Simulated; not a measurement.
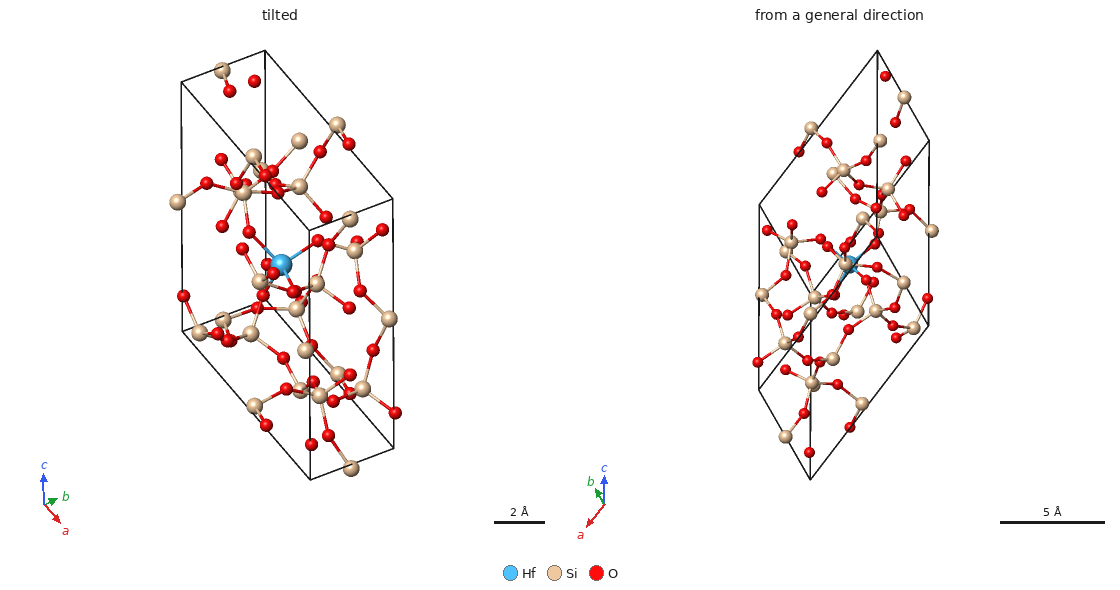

The image is a ball-and-stick drawing of a crystal, viewed slightly off an axis and from a general direction. Atoms at the boundary of the supercell (the box) are drawn once for each face, edge or corner they touch. The host is SiO2, in a cell of 48 sites, and the cell carries a charge of -1.

**Where does the cell differ from the host, and how?**

Hafnium on a silicon site (a substitutional impurity). It is bonded to four O in a tetrahedral arrangement at about 1.9 Å.

The calculation used DFT PBE, scalar-relativistic, plane waves, PAW, with 420 eV cutoff, 2×2×2 k-mesh, Gaussian smearing of 0.01 eV, collinear spins.

**Does the defect carry a magnetic moment?**

No net moment in this solution; with an odd number of electrons that comes from partly filled bands.

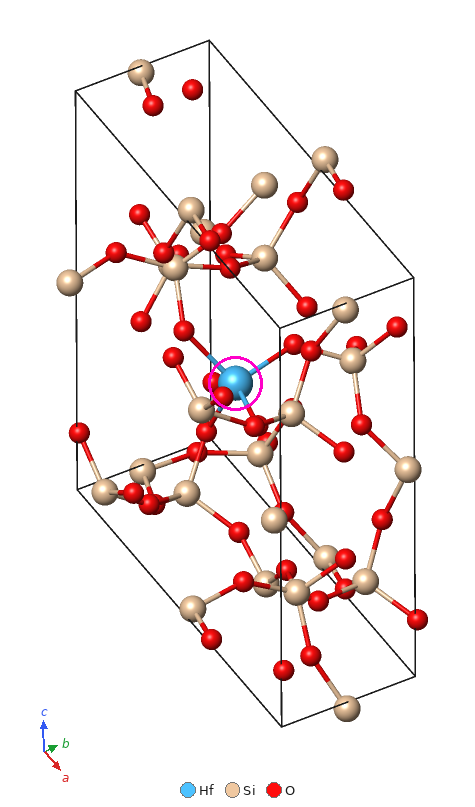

The same cell with a ring at the defect's site.

The atoms were relaxed in the host's cell with DFT PBE, scalar-relativistic, plane waves, PAW.

Cost: the PBE relaxation behind this (48 atoms in its input) needed 3.6 min of wall time on 4 threads of Intel Xeon Platinum 8488C (Sapphire Rapids), with a peak memory of 3 GiB. The machine was shared with other jobs. The program was a development build.
